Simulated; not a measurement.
# Single-point calculation of Ta$_{4}$N$_{5}$

The run: single-point calculation of Ta$_{4}$N$_{5}$ (I4/m, 9 atoms in the cell). Method and program: DFT, PBE, plane waves, PAW, no spin polarisation.

The structure derives from a Materials Project entry. Figures and captions count atoms from 1; the log counts them from 0 in places.

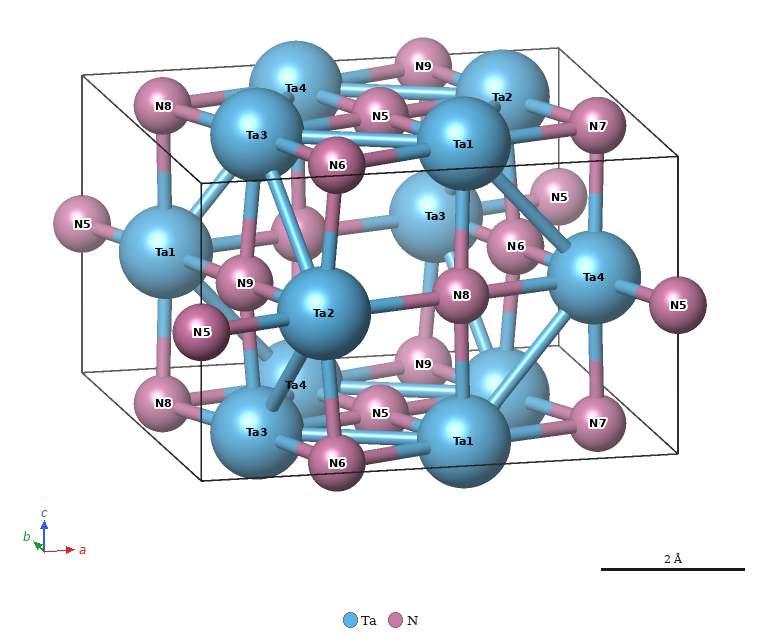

Fig. 1: The structure (ball-and-stick view of the cell 2 times as large as that of the calculation, set on its symmetry axes, seen slightly off an axis; atoms are numbered from 1 in the order of the input).

## Input file
```yaml
crystal:
  lattice:
    - [-3.4502630748, 3.4502630748, 2.1458455649]
    - [3.4502630748, -3.4502630748, 2.1458455649]
    - [3.4502630748, 3.4502630748, -2.1458455649]
  atoms:
    - { symbol: Ta, position: [0.7836433155, 0.6050625776, 0.3887058932] }
    - { symbol: Ta, position: [0.3949374224, 0.7836433155, 0.1785807379] }
    - { symbol: Ta, position: [0.6050625776, 0.2163566845, 0.8214192621] }
    - { symbol: Ta, position: [0.2163566845, 0.3949374224, 0.6112941068] }
    - { symbol: "N", position: [0.5, 0.5, 0.0] }
    - { symbol: "N", position: [0.9080269059, 0.3072881554, 0.2153150613] }
    - { symbol: "N", position: [0.6927118446, 0.9080269059, 0.6007387506] }
    - { symbol: "N", position: [0.3072881554, 0.0919730941, 0.3992612494] }
    - { symbol: "N", position: [0.0919730941, 0.6927118446, 0.7846849387] }
basis:
  ecutwfc: 420
kpoints:
  mp_grid: { grid: [10, 10, 10], shift: [0.5, 0.5, 0.5] }
hamiltonian:
  xc: pbe
scf:
  occupations: { method: gaussian, width: 0.1 }
output:
  forces: true
  eigenvalues: true
  stress: true
```

Launch command:
```bash
dft run input.yaml --threads 2 --pin off --max-ram 5120MiB --backend cpu --events-out ev --progress --plain --runs-dir out
```

## Log
```
Engine: dft, x86_64-unknown-linux-gnu
Pseudopotentials: kind: paw
Pseudopotential: Ta, paw, valence charge 13, recommended cutoff 420 eV (normal), Ta.paw
Pseudopotential: N, paw, valence charge 5, recommended cutoff 420 eV (normal), N.paw
Functional definition: PBE
  parameter kappa = 0.804
  parameter beta = 0.06672455060314922
  exchange = pbe_x(kappa = kappa, mu = beta*pi^2/3)
  correlation = pbe_c(beta = beta)
Crystal: 9 atoms, lattice volume = 102.179 Å³
Basis set: ecut = 420 eV, 2019 PW (Γ), exchange–correlation on 72×72×72 points (8 copies of the dense FFT grid, shifted against one another)
Bands: 48, of which v1, the nominal top of the filled ones, is band 39 counted from 1 (38 counted from 0)
Symmetry: 8 space group operations
Space group: I4/m (ITA 87), of the structure as read, at distance tolerance 4.7e-5 Å
k-points: 143 of 1000
Non-local potential: Ta, projectors of the file, l = 0: 3, l = 1: 2, l = 2: 2, l = 3: 1
Non-local potential: N, projectors of the file, l = 0: 2, l = 1: 2, l = 2: 1
PAW form: soft (Blöchl's): semilocal exchange-correlation on the pseudo side does not see the compensation charge
PAW one-centre angular grid: Ta, 590 points (default); XC on 64 Gauss nodes
PAW one-centre angular grid: N, 110 points (default); XC on 64 Gauss nodes
Initial density: superposition of atomic densities (neutral atoms: chi_scale 0, normalization atom), corrected by the library's trained network
Initial wavefunctions: pseudopotential atomic-orbital guess
Functional: x = pbe(κ = 0.804, μ = 0.2195149727645171), c = pbe(β = 0.06672455060314922)
SCF iter   1: F=—  HF=-41658.798681 eV  |F-HF|=—  |Δ(HF+E_count)|=         —  Δρ=6.93e-3  dr2=3.45e-2  ethr=1.77e-3  ⟨swp⟩=6.3  Hψ=27473  notcnv=0  defer=4
preconditioner: auto → LDOS  [metal: Δε(μ)=0.028 eV  Ē_g=9.569 eV  σ=0.100 eV  W_gap=0.16  n_scr=36 (ndim 8)  ℏωp=24.6 eV  f_vac=0.018  D(μ)=1.58/eV (n_scr^D=4)  β→1.0]
SCF iter   2: F=—  HF=-41658.805091 eV  |F-HF|=—  |Δ(HF+E_count)|=   6.41e-3  Δρ=5.85e-3  dr2=5.03e-2  ethr=4.48e-5  ⟨swp⟩=3.2  Hψ=17423  notcnv=0  defer=107
SCF iter   3: F=—  HF=-41658.798777 eV  |F-HF|=—  |Δ(HF+E_count)|=   6.31e-3  Δρ=4.07e-3  dr2=2.19e-2  ethr=4.48e-5  ⟨swp⟩=2.4  Hψ=10503  notcnv=0  defer=107
SCF iter   4: F=—  HF=-41658.794689 eV  |F-HF|=—  |Δ(HF+E_count)|=   4.09e-3  Δρ=1.10e-3  dr2=1.67e-3  ethr=2.84e-5  ⟨swp⟩=2.0  Hψ=9064  notcnv=0  defer=71
SCF iter   5: F=—  HF=-41658.794376 eV  |F-HF|=—  |Δ(HF+E_count)|=   3.13e-4  Δρ=2.03e-4  dr2=5.44e-5  ethr=2.17e-6  ⟨swp⟩=2.0  Hψ=9128  notcnv=0  defer=64
SCF iter   6: F=—  HF=-41658.794354 eV  |F-HF|=—  |Δ(HF+E_count)|=   2.18e-5  Δρ=2.12e-5  dr2=4.12e-7  ethr=7.06e-8  ⟨swp⟩=2.0  Hψ=9736  notcnv=0  defer=4
SCF iter   7: F=-41658.794354 eV  HF=-41658.794354 eV  |F-HF|=3.57e-9  |Δ(HF+E_count)|=   9.05e-8  Δρ=4.69e-6  dr2=2.06e-8  ethr=1.30e-10  ⟨swp⟩=11.7  Hψ=33662  notcnv=0
SCF 1 converged in 7 iterations: F = -41658.794354 eV  dr2 = 2.06e-8
  greatest PAW one-centre occupation: 0.999 electrons in one spin orbital (limit 2), on the Ta atom at site 3 (counted from 0), in its partial waves of l = 0
SCF converged after 7 iterations
Free energy (F): -41658.794354 eV
Harris-Foulkes:  -41658.794354 eV  (|F-HF|=3.57e-9)
Internal energy: -41658.786593 eV  (E = F + TS)
E sigma→0 (E₀):  -41658.790474 eV
Entropy (-TS):   -0.007761 eV (-0.862 meV/atom)
Fermi energy:    17.856125 eV
--- Per-component energies (eV) ---
  E_band       = -373.736919
  E_kinetic    = 2120.879507
  E_local      = -3281.360550  (includes V_loc(G=0)·N_el)
  E_nonlocal   = 284.369053
  E_hartree    = 1126.549856
  E_xc         = -1177.264648
  E_vxc        = -1202.244450  (∫ρ·V_xc dr)
  E_paw        = -34223.264337  (= ΣΔE_a)
  E_vpaw       = -548.481360  (= ΣTr[D̂ρ^β])
  E_aug_tail   = 0.001127  (compensation charges beyond the density's cutoff)
  E_ewald      = -6508.696601
  E_smearing   = -0.007761  (= −TS)
  E_closure    = -0.000000  (closes the sum)
  Σ components = -41658.794354   (vs F -41658.794354, Δ=0.00e0)
--- Forces (eV/Å), atoms counted from 1 ---
  atom   1  Ta    -0.00382040    -0.00615582     0.00000000
  atom   2  Ta    -0.00615582     0.00382040     0.00000000
  atom   3  Ta     0.00615582    -0.00382040     0.00000000
  atom   4  Ta     0.00382040     0.00615582    -0.00000000
  atom   5  N      0.00000000     0.00000000     0.00000000
  atom   6  N      0.00209969    -0.00149412     0.00000000
  atom   7  N     -0.00149412    -0.00209969     0.00000000
  atom   8  N      0.00149412     0.00209969     0.00000000
  atom   9  N     -0.00209969     0.00149412     0.00000000
  max |Σ_I F_I| component: 1.30e-18 eV/Å
--- Stress (GPa, compression-positive) ---
       -1.034022       0.000000       0.000000
       -0.000000      -1.034022       0.000000
        0.000000       0.000000      -1.048844
  P = ⅓ Tr σ = -1.0390 GPa (-10.390 kbar)
--- Band table (eV; the first three rows and the last of 143) ---
  k-point 0: bands = ["-51.3908", "-51.3332", "-51.3251", "-51.3227", "-18.2581", "-18.2367", "-18.1652", "-18.1445", "-18.0568", "-18.0520", "-17.9019", "-17.8112", "-17.7669", "-17.7316", "-17.6270", "-17.6160", "0.2991", "1.9398", "1.9945", "2.3716", "2.6240", "10.4754", "10.5241", "10.9667", "11.2752", "11.7678", "11.9179", "12.1989", "12.3212", "12.6845", "12.7179", "13.0022", "13.4611", "14.6003", "14.9537", "15.1277", "16.5870", "16.6841", "16.9609", "18.2417", "18.5959", "18.9888", "19.2197", "19.3211", "19.4583", "20.0933", "20.3803", "21.4318"]
  k-point 1: bands = ["-51.3871", "-51.3399", "-51.3249", "-51.3201", "-18.2753", "-18.2073", "-18.1792", "-18.1272", "-18.0714", "-18.0549", "-17.8709", "-17.8013", "-17.7704", "-17.7400", "-17.6556", "-17.6159", "0.4615", "1.8163", "1.9877", "2.2888", "2.6429", "10.3305", "10.4060", "11.1158", "11.5520", "11.6926", "12.0168", "12.2887", "12.5195", "12.6464", "12.7414", "13.2099", "13.3115", "14.2329", "14.5666", "14.9897", "16.2109", "16.5893", "17.2312", "18.1599", "18.6507", "19.0151", "19.0894", "19.3591", "20.0446", "20.3903", "20.8400", "21.4128"]
  k-point 2: bands = ["-51.3812", "-51.3477", "-51.3246", "-51.3183", "-18.2845", "-18.2077", "-18.1601", "-18.1378", "-18.0743", "-18.0306", "-17.8411", "-17.8143", "-17.7732", "-17.7428", "-17.6893", "-17.6157", "0.7057", "1.6894", "1.9662", "2.1603", "2.6280", "10.3334", "10.3541", "11.2471", "11.5362", "11.9625", "12.1343", "12.2371", "12.4727", "12.6176", "12.8460", "13.2436", "13.2992", "13.9478", "14.3298", "14.8989", "15.7046", "16.4811", "17.3707", "18.2582", "18.6863", "18.9494", "19.2347", "19.4770", "20.3572", "20.6995", "21.1821", "21.3347"]
  k-point 142: bands = ["-51.3591", "-51.3572", "-51.3321", "-51.3238", "-18.2690", "-18.2580", "-18.1493", "-18.0511", "-18.0220", "-17.9533", "-17.8712", "-17.8624", "-17.8195", "-17.8128", "-17.7104", "-17.5886", "1.4948", "1.5668", "1.6126", "1.8276", "2.3486", "10.4737", "10.5802", "10.9473", "10.9836", "11.9102", "12.7698", "12.9592", "13.0454", "13.1010", "13.2349", "13.3699", "13.4178", "13.8171", "14.2004", "14.4691", "14.9121", "15.8410", "16.1293", "17.3653", "17.5510", "20.2294", "20.4428", "20.5319", "20.8018", "21.0258", "21.1024", "21.2739"]
```

## Summary

```json
{"quantity": "outcome", "value": "converged"}
{"quantity": "space group (tolerance 0.01 Å)", "value": "I4/m (87)"}
{"quantity": "electrons treated", "value": "77"}
{"quantity": "free energy", "value": "−41658.7944 eV"}
{"quantity": "Fermi energy", "value": "17.856 eV"}
{"quantity": "gap on the k-point mesh", "value": "none (metallic)"}
{"quantity": "pressure", "value": "−1.04 GPa"}
{"quantity": "largest force (length of the vector)", "value": "0.007 eV/Å"}
{"quantity": "hardware", "value": "2 threads of Intel Xeon @ 2.50GHz (Skylake/Cascade Lake), 192 GiB of memory available, shared host"}
{"quantity": "wall time", "value": "26 s (CPU time 52 s)"}
{"quantity": "peak memory", "value": "0.78 GiB"}
```

Settings chosen away from the usual ones: kpoints.mp_grid.shift set to [0.5, 0.5, 0.5]. Spin–orbit coupling is left out, which matters for Ta. The cell holds an odd number of electrons but the run has no spin polarisation, so it comes out as a metal.
